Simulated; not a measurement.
Geometry relaxation, with input and output: Ga7P8 (charge −1) (part 1 of 3)

Ga7P8 (defect cell, 15 atoms in the cell, total charge −1), computed with DFT PBE, scalar-relativistic, plane waves, PAW, no spin polarisation.

The structure derives from a Materials Project entry. It belongs to a series of runs on one base structure; here: Ga vacancy (site b), charge -1, atoms relaxed at the host's cell, started again with a moment of 0 μB. Figures and captions count atoms from 1; the log counts them from 0 in places.

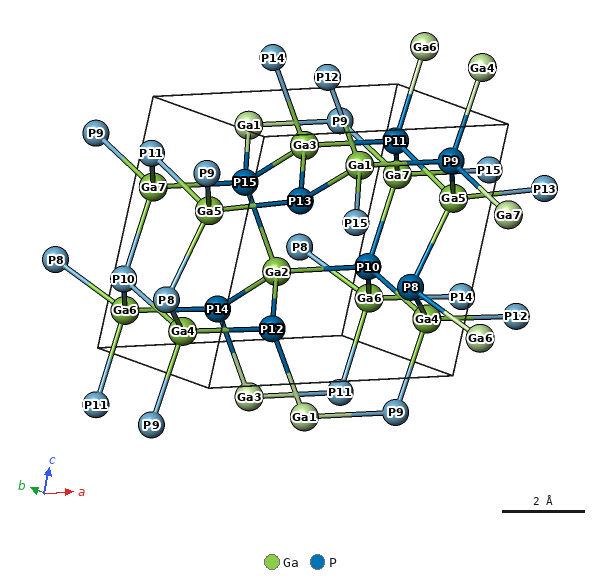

**Figure 1.** The input geometry (ball-and-stick view of the cell of the calculation, seen slightly off an axis; neighbours outside the cell are drawn fainter; atoms are numbered from 1 in the order of the input). Near neighbours in the crystal (not all of them lie inside the picture): Ga has 4 P at 2.37 to 2.43 Å; P has 3 Ga at 2.37 to 2.43 Å; P has 4 Ga at 2.37 to 2.42 Å.

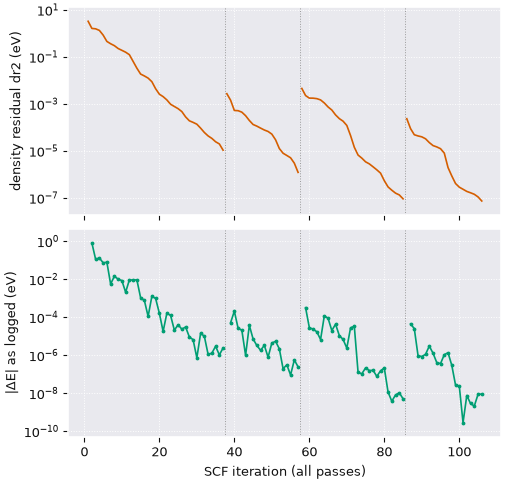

**Figure 2.** Convergence of the self-consistent field: density residual dr2 and size of the energy change against the SCF iteration. The dotted lines part the SCF passes of the relaxation: geometry steps, rejected trials and re-solves on a re-selected basis. The passes take 37, 20, 28 and 21 iterations.

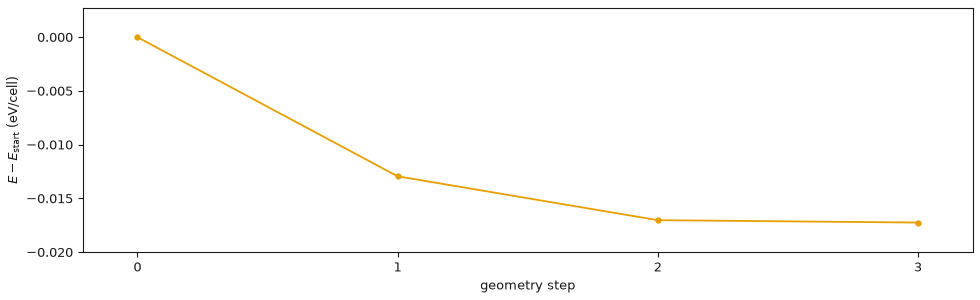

**Figure 3.** Progress of the relaxation, step by step (the first geometry is step 0 here and step 1 in the log).

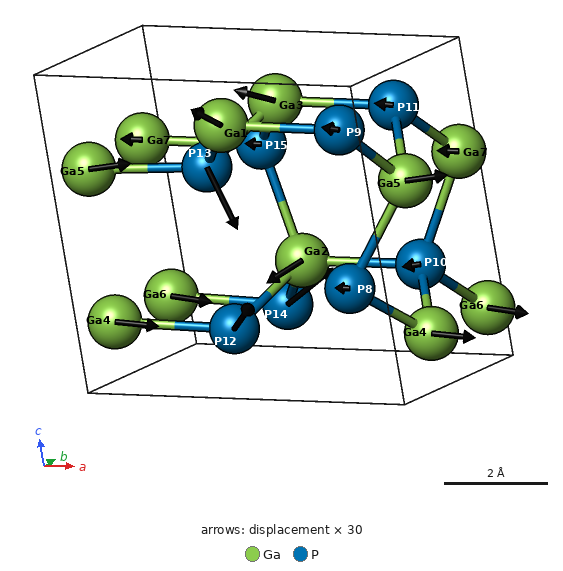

**Figure 4.** The starting structure with the displacements as black arrows, magnified 30 times (ball-and-stick view of the cell of the calculation, seen slightly off an axis). After 3 geometry steps the energy has fallen by 17.2 meV per cell of the calculation. The largest force component goes from 0.14 to 0.015 eV/Å. The largest moves, 0.046 Å, are those of P12, P13 and P14. Largest moves by element: P 0.046 Å, Ga 0.029 Å. The lattice vectors keep their values. Distances before and after: Ga4–P8 2.425 → 2.448 Å, Ga1–P9 2.387 → 2.399 Å, Ga4–P10 2.420 → 2.431 Å, Ga1–P15 2.396 → 2.407 Å. Among the angles that change: P13–Ga3–P14 107.2° → 110.4°. (Atoms are counted from 1 in the order of the input.)

The input that produced these results follows, with the program's output.

**The input**
```yaml
crystal:
  lattice:
    - [0.0, 0.0, 6.3938253771]
    - [-7.7621949439, 0.0, 0.0]
    - [3.881097472, -6.7222580106, 0.0]
  atoms:
    - { symbol: Ga, position: [0.505808132, 0.1677985967, 0.8338992983] }
    - { symbol: Ga, position: [0.505808132, 0.6661007017, 0.3322014033] }
    - { symbol: Ga, position: [0.505808132, 0.6661007017, 0.8338992983] }
    - { symbol: Ga, position: [1.0025807142, 0.3265882214, 0.1734117786] }
    - { symbol: Ga, position: [1.0025807142, 0.3265882214, 0.6531764427] }
    - { symbol: Ga, position: [1.0025807142, 0.8468235573, 0.1734117786] }
    - { symbol: Ga, position: [1.0000716403, 0.8333333333, 0.6666666667] }
    - { symbol: P, position: [0.8271347303, 0.1666666667, 0.3333333333] }
    - { symbol: P, position: [0.8791785035, 0.1665824895, 0.8332912447] }
    - { symbol: P, position: [0.8791785035, 0.6667087553, 0.3334175105] }
    - { symbol: P, position: [0.8791785035, 0.6667087553, 0.8332912447] }
    - { symbol: P, position: [0.3753545933, 0.3361290019, 0.1638709981] }
    - { symbol: P, position: [0.3753545933, 0.3361290019, 0.6722580039] }
    - { symbol: P, position: [0.3753545933, 0.8277419961, 0.1638709981] }
    - { symbol: P, position: [0.3760774614, 0.8333333333, 0.6666666667] }
  host:
    lattice:
      - [3.881097472, 0.0, 0.0]
      - [-1.940548736, 3.3611290053, 0.0]
      - [0.0, 0.0, 6.3938253771]
    atoms:
      - { symbol: Ga, position: [0.6666666667, 0.3333333333, 0.4999503391] }
      - { symbol: Ga, position: [0.3333333333, 0.6666666667, -4.96609e-05] }
      - { symbol: P, position: [0.6666666667, 0.3333333333, 0.8740496609] }
      - { symbol: P, position: [0.3333333333, 0.6666666667, 0.3740496609] }
total_charge: -1
basis:
  ecutwfc: 420
  xc_grid: 2
kpoints:
  mp_grid: { grid: [1, 1, 1], shift: [0.0, 0.0, 0.0] }
hamiltonian:
  xc: pbe
scf:
  occupations: { method: gaussian, width: 0.01 }
output:
  forces: true
  stress: false
  eigenvalues: true
  charged_corrections:
    defect_position: [0.49995034, 0.16666667, 0.33333333]
    epsilon: [[12.175, 0.0, 0.0], [0.0, 12.175, 0.0], [0.0, 0.0, 12.9624]]
relax:
  adjacent_minimum: "off"
  f_tol: 0.025
  max_steps: 45
```

Launched with:
```bash
dft run input.yaml --threads 4 --pin off --max-ram 10240MiB --backend cpu --events-out ev --progress --plain --runs-dir out
```

**Output**
```
Engine: dft, x86_64-unknown-linux-gnu
Pseudopotentials: kind: paw
Pseudopotential: Ga, paw, valence charge 13, recommended cutoff 420 eV (normal), Ga.paw
Pseudopotential: P, paw, valence charge 5, recommended cutoff 420 eV (normal), P.paw
Functional definition: PBE
  parameter kappa = 0.804
  parameter beta = 0.06672455060314922
  exchange = pbe_x(kappa = kappa, mu = beta*pi^2/3)
  correlation = pbe_c(beta = beta)
Crystal: 15 atoms, lattice volume = 333.626 Å³
Basis set: ecut = 420 eV, 6459 PW (Γ), exchange–correlation on 90×108×108 points (8 copies of the dense FFT grid, shifted against one another)
Bands: 81, of which v1, the nominal top of the filled ones, is band 66 counted from 1 (65 counted from 0)
Symmetry: 6 space group operations
Space group: P3m1 (ITA 156), of the structure as read, at distance tolerance 6.9e-5 Å
k-points: 1
Non-local potential: Ga, projectors of the file, l = 0: 2, l = 1: 2, l = 2: 3, l = 3: 1
Non-local potential: P, projectors of the file, l = 0: 2, l = 1: 2, l = 2: 2
PAW form: soft (Blöchl's): semilocal exchange-correlation on the pseudo side does not see the compensation charge
PAW one-centre angular grid: Ga, 590 points (default); XC on 64 Gauss nodes
PAW one-centre angular grid: P, 110 points (default); XC on 64 Gauss nodes
Initial density: superposition of atomic densities (neutral atoms scaled as one to the charged cell's electrons: chi_scale 0, normalization atom), corrected by the library's trained network
Initial wavefunctions: pseudopotential atomic-orbital guess
Functional: x = pbe(κ = 0.804, μ = 0.2195149727645171), c = pbe(β = 0.06672455060314922)
SCF iter   1: F=—  HF=-32518.381959 eV  |F-HF|=—  |Δ(HF+E_count)|=         —  Δρ=2.78e-2  dr2=3.33e0  ethr=1.77e-3  ⟨swp⟩=7.0  Hψ=345  notcnv=0
preconditioner: auto → LDOS  [metal: Δε(μ)=0.000 eV  Ē_g=12.145 eV  σ=0.010 eV  W_gap=0.01  n_scr=70 (ndim 8)  ℏωp=23.4 eV  f_vac=0.019  D(μ)=225.66/eV (n_scr^D=7672)  β→1.0]
SCF iter   2: F=—  HF=-32517.551950 eV  |F-HF|=—  |Δ(HF+E_count)|=   8.30e-1  Δρ=1.87e-2  dr2=1.65e0  ethr=1.77e-3  ⟨swp⟩=3.0  Hψ=168  notcnv=0  defer=10
SCF iter   3: F=—  HF=-32517.665563 eV  |F-HF|=—  |Δ(HF+E_count)|=   1.14e-1  Δρ=1.78e-2  dr2=1.59e0  ethr=1.25e-3  ⟨swp⟩=2.0  Hψ=137  notcnv=0  defer=10
SCF iter   4: F=—  HF=-32517.531897 eV  |F-HF|=—  |Δ(HF+E_count)|=   1.34e-1  Δρ=1.60e-2  dr2=1.36e0  ethr=1.20e-3  ⟨swp⟩=1.0  Hψ=71  notcnv=0  defer=10
SCF iter   5: F=—  HF=-32517.456714 eV  |F-HF|=—  |Δ(HF+E_count)|=   7.52e-2  Δρ=1.27e-2  dr2=8.61e-1  ethr=1.03e-3  ⟨swp⟩=2.0  Hψ=75  notcnv=0  defer=10
SCF iter   6: F=—  HF=-32517.376781 eV  |F-HF|=—  |Δ(HF+E_count)|=   7.99e-2  Δρ=7.92e-3  dr2=4.62e-1  ethr=6.53e-4  ⟨swp⟩=4.0  Hψ=138  notcnv=0  defer=10
SCF iter   7: F=—  HF=-32517.371068 eV  |F-HF|=—  |Δ(HF+E_count)|=   5.71e-3  Δρ=7.06e-3  dr2=3.68e-1  ethr=3.50e-4  ⟨swp⟩=2.0  Hψ=165  notcnv=0  defer=10
SCF iter   8: F=—  HF=-32517.356367 eV  |F-HF|=—  |Δ(HF+E_count)|=   1.47e-2  Δρ=5.90e-3  dr2=3.05e-1  ethr=2.79e-4  ⟨swp⟩=2.0  Hψ=141  notcnv=0  defer=10
SCF iter   9: F=—  HF=-32517.346081 eV  |F-HF|=—  |Δ(HF+E_count)|=   1.03e-2  Δρ=4.76e-3  dr2=2.31e-1  ethr=2.31e-4  ⟨swp⟩=2.0  Hψ=75  notcnv=0  defer=10
SCF iter  10: F=—  HF=-32517.337398 eV  |F-HF|=—  |Δ(HF+E_count)|=   8.68e-3  Δρ=3.95e-3  dr2=1.93e-1  ethr=1.75e-4  ⟨swp⟩=2.0  Hψ=75  notcnv=0  defer=10
SCF iter  11: F=—  HF=-32517.335289 eV  |F-HF|=—  |Δ(HF+E_count)|=   2.11e-3  Δρ=3.56e-3  dr2=1.61e-1  ethr=1.46e-4  ⟨swp⟩=2.0  Hψ=74  notcnv=0  defer=10
SCF iter  12: F=—  HF=-32517.325903 eV  |F-HF|=—  |Δ(HF+E_count)|=   9.39e-3  Δρ=3.18e-3  dr2=1.26e-1  ethr=1.22e-4  ⟨swp⟩=2.0  Hψ=74  notcnv=0  defer=10
SCF iter  13: F=—  HF=-32517.316640 eV  |F-HF|=—  |Δ(HF+E_count)|=   9.26e-3  Δρ=2.48e-3  dr2=6.52e-2  ethr=9.56e-5  ⟨swp⟩=4.0  Hψ=143  notcnv=0  defer=10
SCF iter  14: F=—  HF=-32517.307150 eV  |F-HF|=—  |Δ(HF+E_count)|=   9.49e-3  Δρ=1.63e-3  dr2=3.36e-2  ethr=4.94e-5  ⟨swp⟩=3.0  Hψ=142  notcnv=0  defer=10
SCF iter  15: F=—  HF=-32517.306073 eV  |F-HF|=—  |Δ(HF+E_count)|=   1.08e-3  Δρ=1.34e-3  dr2=1.89e-2  ethr=2.55e-5  ⟨swp⟩=3.0  Hψ=86  notcnv=0  defer=10
SCF iter  16: F=—  HF=-32517.306857 eV  |F-HF|=—  |Δ(HF+E_count)|=   7.84e-4  Δρ=1.17e-3  dr2=1.57e-2  ethr=1.43e-5  ⟨swp⟩=2.0  Hψ=74  notcnv=0  defer=10
SCF iter  17: F=—  HF=-32517.306970 eV  |F-HF|=—  |Δ(HF+E_count)|=   1.13e-4  Δρ=1.06e-3  dr2=1.27e-2  ethr=1.19e-5  ⟨swp⟩=2.0  Hψ=75  notcnv=0  defer=10
SCF iter  18: F=—  HF=-32517.305694 eV  |F-HF|=—  |Δ(HF+E_count)|=   1.28e-3  Δρ=8.28e-4  dr2=8.94e-3  ethr=9.60e-6  ⟨swp⟩=2.0  Hψ=84  notcnv=0  defer=10
SCF iter  19: F=—  HF=-32517.304700 eV  |F-HF|=—  |Δ(HF+E_count)|=   9.94e-4  Δρ=5.64e-4  dr2=4.49e-3  ethr=6.77e-6  ⟨swp⟩=3.0  Hψ=142  notcnv=0  defer=10
SCF iter  20: F=—  HF=-32517.304865 eV  |F-HF|=—  |Δ(HF+E_count)|=   1.65e-4  Δρ=4.82e-4  dr2=2.63e-3  ethr=3.40e-6  ⟨swp⟩=2.0  Hψ=90  notcnv=0  defer=10
SCF iter  21: F=—  HF=-32517.304883 eV  |F-HF|=—  |Δ(HF+E_count)|=   1.82e-5  Δρ=4.63e-4  dr2=2.07e-3  ethr=1.99e-6  ⟨swp⟩=1.0  Hψ=71  notcnv=0  defer=10
SCF iter  22: F=—  HF=-32517.304717 eV  |F-HF|=—  |Δ(HF+E_count)|=   1.66e-4  Δρ=4.11e-4  dr2=1.50e-3  ethr=1.57e-6  ⟨swp⟩=1.0  Hψ=71  notcnv=0  defer=10
SCF iter  23: F=—  HF=-32517.304590 eV  |F-HF|=—  |Δ(HF+E_count)|=   1.26e-4  Δρ=3.47e-4  dr2=9.78e-4  ethr=1.13e-6  ⟨swp⟩=2.0  Hψ=85  notcnv=0  defer=10
SCF iter  24: F=—  HF=-32517.304569 eV  |F-HF|=—  |Δ(HF+E_count)|=   2.13e-5  Δρ=3.14e-4  dr2=7.88e-4  ethr=7.41e-7  ⟨swp⟩=1.0  Hψ=94  notcnv=0  defer=10
SCF iter  25: F=—  HF=-32517.304528 eV  |F-HF|=—  |Δ(HF+E_count)|=   4.08e-5  Δρ=2.78e-4  dr2=6.36e-4  ethr=5.97e-7  ⟨swp⟩=1.0  Hψ=71  notcnv=0  defer=10
SCF iter  26: F=—  HF=-32517.304504 eV  |F-HF|=—  |Δ(HF+E_count)|=   2.40e-5  Δρ=2.37e-4  dr2=4.77e-4  ethr=4.82e-7  ⟨swp⟩=2.0  Hψ=73  notcnv=0  defer=10
SCF iter  27: F=—  HF=-32517.304473 eV  |F-HF|=—  |Δ(HF+E_count)|=   3.12e-5  Δρ=1.79e-4  dr2=2.84e-4  ethr=3.61e-7  ⟨swp⟩=2.0  Hψ=138  notcnv=0  defer=10
SCF iter  28: F=—  HF=-32517.304464 eV  |F-HF|=—  |Δ(HF+E_count)|=   9.31e-6  Δρ=1.45e-4  dr2=1.94e-4  ethr=2.15e-7  ⟨swp⟩=2.0  Hψ=138  notcnv=0  defer=10
SCF iter  29: F=—  HF=-32517.304457 eV  |F-HF|=—  |Δ(HF+E_count)|=   6.74e-6  Δρ=1.27e-4  dr2=1.66e-4  ethr=1.47e-7  ⟨swp⟩=1.0  Hψ=71  notcnv=0  defer=10
SCF iter  30: F=—  HF=-32517.304458 eV  |F-HF|=—  |Δ(HF+E_count)|=   7.43e-7  Δρ=1.25e-4  dr2=1.39e-4  ethr=1.26e-7  ⟨swp⟩=1.0  Hψ=71  notcnv=0  defer=10
SCF iter  31: F=—  HF=-32517.304443 eV  |F-HF|=—  |Δ(HF+E_count)|=   1.46e-5  Δρ=9.65e-5  dr2=9.45e-5  ethr=1.06e-7  ⟨swp⟩=2.0  Hψ=142  notcnv=0  defer=10
SCF iter  32: F=—  HF=-32517.304433 eV  |F-HF|=—  |Δ(HF+E_count)|=   1.01e-5  Δρ=7.50e-5  dr2=6.18e-5  ethr=7.16e-8  ⟨swp⟩=1.0  Hψ=71  notcnv=0  defer=10
SCF iter  33: F=—  HF=-32517.304432 eV  |F-HF|=—  |Δ(HF+E_count)|=   1.13e-6  Δρ=6.27e-5  dr2=4.41e-5  ethr=4.68e-8  ⟨swp⟩=2.0  Hψ=96  notcnv=0  defer=10
SCF iter  34: F=—  HF=-32517.304431 eV  |F-HF|=—  |Δ(HF+E_count)|=   1.31e-6  Δρ=5.59e-5  dr2=3.46e-5  ethr=3.34e-8  ⟨swp⟩=1.0  Hψ=71  notcnv=0  defer=10
SCF iter  35: F=—  HF=-32517.304428 eV  |F-HF|=—  |Δ(HF+E_count)|=   3.02e-6  Δρ=4.61e-5  dr2=2.49e-5  ethr=2.62e-8  ⟨swp⟩=2.0  Hψ=138  notcnv=0  defer=10
SCF iter  36: F=—  HF=-32517.304427 eV  |F-HF|=—  |Δ(HF+E_count)|=   1.06e-6  Δρ=4.18e-5  dr2=2.01e-5  ethr=1.88e-8  ⟨swp⟩=1.0  Hψ=71  notcnv=0  defer=10
SCF iter  37: F=-32517.304416 eV  HF=-32517.304424 eV  |F-HF|=8.67e-6  |Δ(HF+E_count)|=   2.46e-6  Δρ=3.49e-5  dr2=1.09e-5  ethr=1.18e-8  ⟨swp⟩=11.0  Hψ=414  notcnv=0
SCF 1 converged in 37 iterations: F = -32517.304416 eV  dr2 = 1.09e-5
  greatest PAW one-centre occupation: 0.995 electrons in one spin orbital (limit 2), on the Ga atom at site 2 (counted from 0), in its partial waves of l = 2
relax step   1: F+E_penalty+E_count = -32517.30441554 eV  Δ(F+E_penalty+E_count) = +0.000e0 eV  max|allowed force component| = 1.433e-1 eV/Å  Δτ_max = 0.0000 Å  (37 SCF iters, dr2 threshold 1.56e-5 eV, accepted)
Initial density: handed on by an earlier stage of this run
Initial wavefunctions: those handed on with the density
iter 1 solved again at ethr=1.96e-6 eV; its pass at ethr=3.10e-3 eV (dr2=2.59e-3 eV) is discarded
SCF iter   1: F=—  HF=-32517.317687 eV  |F-HF|=—  |Δ(HF+E_count)|=         —  Δρ=1.02e-3  dr2=2.76e-3  ethr=1.96e-6  ⟨swp⟩=3.0  Hψ=254  notcnv=0  defer=10
preconditioner: auto → LDOS  [metal: Δε(μ)=0.000 eV  Ē_g=12.975 eV  σ=0.010 eV  W_gap=0.00  n_scr=70 (ndim 8)  ℏωp=23.4 eV  f_vac=0.027  D(μ)=225.68/eV (n_scr^D=7696)  β→1.0]
SCF iter   2: F=—  HF=-32517.317635 eV  |F-HF|=—  |Δ(HF+E_count)|=   5.27e-5  Δρ=4.74e-4  dr2=1.46e-3  ethr=1.96e-6  ⟨swp⟩=2.0  Hψ=136  notcnv=0  defer=10
SCF iter   3: F=—  HF=-32517.317421 eV  |F-HF|=—  |Δ(HF+E_count)|=   2.13e-4  Δρ=3.19e-4  dr2=5.34e-4  ethr=1.11e-6  ⟨swp⟩=2.0  Hψ=134  notcnv=0  defer=10
SCF iter   4: F=—  HF=-32517.317448 eV  |F-HF|=—  |Δ(HF+E_count)|=   2.69e-5  Δρ=3.04e-4  dr2=5.22e-4  ethr=4.05e-7  ⟨swp⟩=2.0  Hψ=133  notcnv=0  defer=10
SCF iter   5: F=—  HF=-32517.317427 eV  |F-HF|=—  |Δ(HF+E_count)|=   2.12e-5  Δρ=2.68e-4  dr2=4.52e-4  ethr=3.95e-7  ⟨swp⟩=1.0  Hψ=71  notcnv=0  defer=10
SCF iter   6: F=—  HF=-32517.317428 eV  |F-HF|=—  |Δ(HF+E_count)|=   1.01e-6  Δρ=2.35e-4  dr2=3.20e-4  ethr=3.42e-7  ⟨swp⟩=1.0  Hψ=71  notcnv=0  defer=10
SCF iter   7: F=—  HF=-32517.317390 eV  |F-HF|=—  |Δ(HF+E_count)|=   3.83e-5  Δρ=1.50e-4  dr2=2.00e-4  ethr=2.43e-7  ⟨swp⟩=2.0  Hψ=89  notcnv=0  defer=10
SCF iter   8: F=—  HF=-32517.317382 eV  |F-HF|=—  |Δ(HF+E_count)|=   7.32e-6  Δρ=1.15e-4  dr2=1.35e-4  ethr=1.51e-7  ⟨swp⟩=2.0  Hψ=82  notcnv=0  defer=10
SCF iter   9: F=—  HF=-32517.317379 eV  |F-HF|=—  |Δ(HF+E_count)|=   3.32e-6  Δρ=1.03e-4  dr2=1.15e-4  ethr=1.02e-7  ⟨swp⟩=1.0  Hψ=71  notcnv=0  defer=10
SCF iter  10: F=—  HF=-32517.317377 eV  |F-HF|=—  |Δ(HF+E_count)|=   1.85e-6  Δρ=9.11e-5  dr2=9.47e-5  ethr=8.71e-8  ⟨swp⟩=1.0  Hψ=71  notcnv=0  defer=10
SCF iter  11: F=—  HF=-32517.317374 eV  |F-HF|=—  |Δ(HF+E_count)|=   3.36e-6  Δρ=8.03e-5  dr2=7.87e-5  ethr=7.17e-8  ⟨swp⟩=1.0  Hψ=71  notcnv=0  defer=10
SCF iter  12: F=—  HF=-32517.317373 eV  |F-HF|=—  |Δ(HF+E_count)|=   8.07e-7  Δρ=7.86e-5  dr2=6.81e-5  ethr=5.96e-8  ⟨swp⟩=1.0  Hψ=71  notcnv=0  defer=10
SCF iter  13: F=—  HF=-32517.317369 eV  |F-HF|=—  |Δ(HF+E_count)|=   4.45e-6  Δρ=6.82e-5  dr2=5.26e-5  ethr=5.16e-8  ⟨swp⟩=2.0  Hψ=74  notcnv=0  defer=10
SCF iter  14: F=—  HF=-32517.317363 eV  |F-HF|=—  |Δ(HF+E_count)|=   5.49e-6  Δρ=5.73e-5  dr2=3.01e-5  ethr=3.99e-8  ⟨swp⟩=1.0  Hψ=71  notcnv=0  defer=10
SCF iter  15: F=—  HF=-32517.317361 eV  |F-HF|=—  |Δ(HF+E_count)|=   2.22e-6  Δρ=3.72e-5  dr2=1.28e-5  ethr=2.28e-8  ⟨swp⟩=2.0  Hψ=128  notcnv=0  defer=10
SCF iter  16: F=—  HF=-32517.317361 eV  |F-HF|=—  |Δ(HF+E_count)|=   1.99e-7  Δρ=3.13e-5  dr2=8.08e-6  ethr=9.70e-9  ⟨swp⟩=2.0  Hψ=119  notcnv=0  defer=10
SCF iter  17: F=—  HF=-32517.317361 eV  |F-HF|=—  |Δ(HF+E_count)|=   3.17e-7  Δρ=2.77e-5  dr2=6.49e-6  ethr=6.12e-9  ⟨swp⟩=1.0  Hψ=71  notcnv=0  defer=10
SCF iter  18: F=—  HF=-32517.317361 eV  |F-HF|=—  |Δ(HF+E_count)|=   9.34e-8  Δρ=2.48e-5  dr2=5.17e-6  ethr=4.92e-9  ⟨swp⟩=1.0  Hψ=71  notcnv=0  defer=10
SCF iter  19: F=—  HF=-32517.317360 eV  |F-HF|=—  |Δ(HF+E_count)|=   5.78e-7  Δρ=1.77e-5  dr2=3.05e-6  ethr=3.92e-9  ⟨swp⟩=1.0  Hψ=71  notcnv=0  defer=10
SCF iter  20: F=-32517.317359 eV  HF=-32517.317360 eV  |F-HF|=1.08e-6  |Δ(HF+E_count)|=   2.49e-7  Δρ=1.19e-5  dr2=1.24e-6  ethr=9.72e-10  ⟨swp⟩=11.0  Hψ=417  notcnv=0
SCF 2 converged in 20 iterations: F = -32517.317359 eV  dr2 = 1.24e-6
relax step   2: F+E_penalty+E_count = -32517.31735881 eV  Δ(F+E_penalty+E_count) = -1.294e-2 eV  max|allowed force component| = 8.509e-2 eV/Å  Δτ_max = 0.0262 Å  (20 SCF iters, dr2 threshold 1.28e-6 eV, accepted)
```

Time and hardware: the PBE relaxation behind this (15 atoms in its input) took 18 s of wall time on 4 threads of Intel Xeon at 2.7 GHz, with a peak memory of 0.49 GiB. The machine was shared, so the time is rough. The program was a development build.
